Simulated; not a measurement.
# CO on a W(110) slab cut from the Im-3m phase: an adsorbate along a line and in height

Method: DFT PBE, scalar-relativistic, plane waves, PAW.

## Step 1: The starting structure

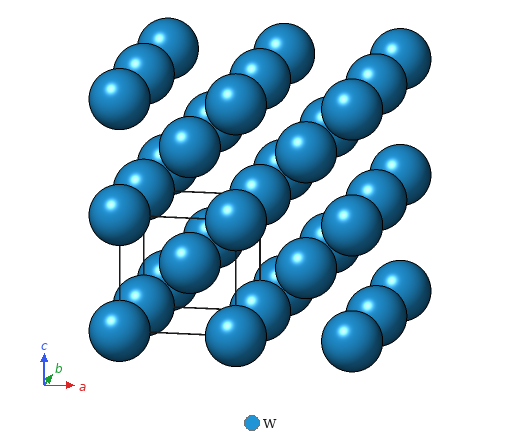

Start, viewed slightly off an axis; tungsten blue. 2×2×2 cells are drawn. Atoms on the faces are drawn again on the opposite ones. The cell drawn here is the conventional one, which holds 2 of the cells typed in the input.

Structure file:

```cif
data_structure
_symmetry_space_group_name_H-M 'P 1'
_symmetry_Int_Tables_number 1
_cell_length_a 2.7666
_cell_length_b 2.7666
_cell_length_c 2.7666
_cell_angle_alpha 109.471
_cell_angle_beta 109.471
_cell_angle_gamma 109.471
_cell_volume 16.30
loop_
_atom_site_label
_atom_site_type_symbol
_atom_site_fract_x
_atom_site_fract_y
_atom_site_fract_z
_atom_site_occupancy
W1 W 0.00000 0.00000 0.00000 1
```

The structure comes from the Crystallography Open Database.

## Step 7: The grid

Atoms count from 1 in the order of the input.

CO is moved along a line over the surface and along the normal, above a rigid substrate.

The axes are (1) position of C13 along the diagonal of the surface cell, from above W9: 6 values from 0.00 to 2.65 Å, periodic; (2) height of C13 above the plane of W9: 7 values from 1.39 to 4.19 Å.

Nothing else is relaxed. Points are written as (first, second).

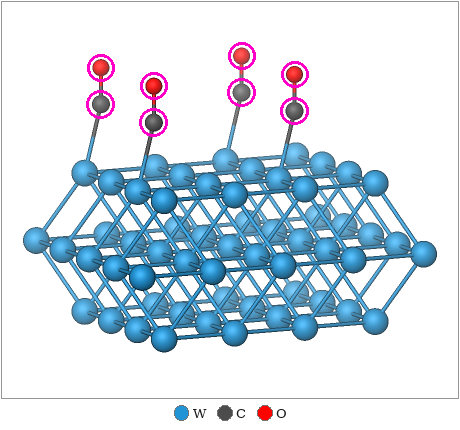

The geometry at (0.53 Å, 2.19 Å). Rings mark the moved atoms.

(The set-up runs are not shown.)

## Step 8: Grid point (0.53 Å, 2.19 Å)

input.yaml reads:

```yaml
crystal:
  lattice:
    - [5.5140853208, 0.0, 0.0]
    - [-1.8380284403, 5.1987294965, 0.0]
    - [0.0, 0.0, 22.506005068]
  atoms:
    - { symbol: W, position: [0.25, 0.25, 0.177730343] }
    - { symbol: W, position: [0.25, 0.75, 0.177730343] }
    - { symbol: W, position: [0.75, 0.25, 0.177730343] }
    - { symbol: W, position: [0.75, 0.75, 0.177730343] }
    - { symbol: W, position: [0.0, 0.0, 0.2745058807] }
    - { symbol: W, position: [0.0, 0.5, 0.2745058807] }
    - { symbol: W, position: [0.5, 0.0, 0.2745058807] }
    - { symbol: W, position: [0.5, 0.5, 0.2745058807] }
    - { symbol: W, position: [0.25, 0.25, 0.3712789117] }
    - { symbol: W, position: [0.25, 0.75, 0.3712789117] }
    - { symbol: W, position: [0.75, 0.25, 0.3712789117] }
    - { symbol: W, position: [0.75, 0.75, 0.3712789117] }
    - { symbol: C, position: [0.3333333333, 0.3333333333, 0.4685862745] }
    - { symbol: O, position: [0.3333333333, 0.3333333333, 0.5196837481] }
basis:
  ecutwfc: 420
kpoints:
  mp_grid: { grid: [5, 5, 1] }
hamiltonian:
  xc: pbe
scf:
  occupations: { method: gaussian, width: 0.1 }
output:
  forces: true
  eigenvalues: true
efield:
  axis: 3
  dipole_correction: true
  ramp_width: 0.04
```

The run is started by

```sh
$ dft run input.yaml --threads 4 --pin off --max-ram 12288MiB --backend cpu --events-out ev --progress --plain --runs-dir out
```

**Question.** How long does this run take on 4 threads of Arm Neoverse V1, shared host, and how much memory does it need?

About 19 s, with a peak of 1.7 GiB.
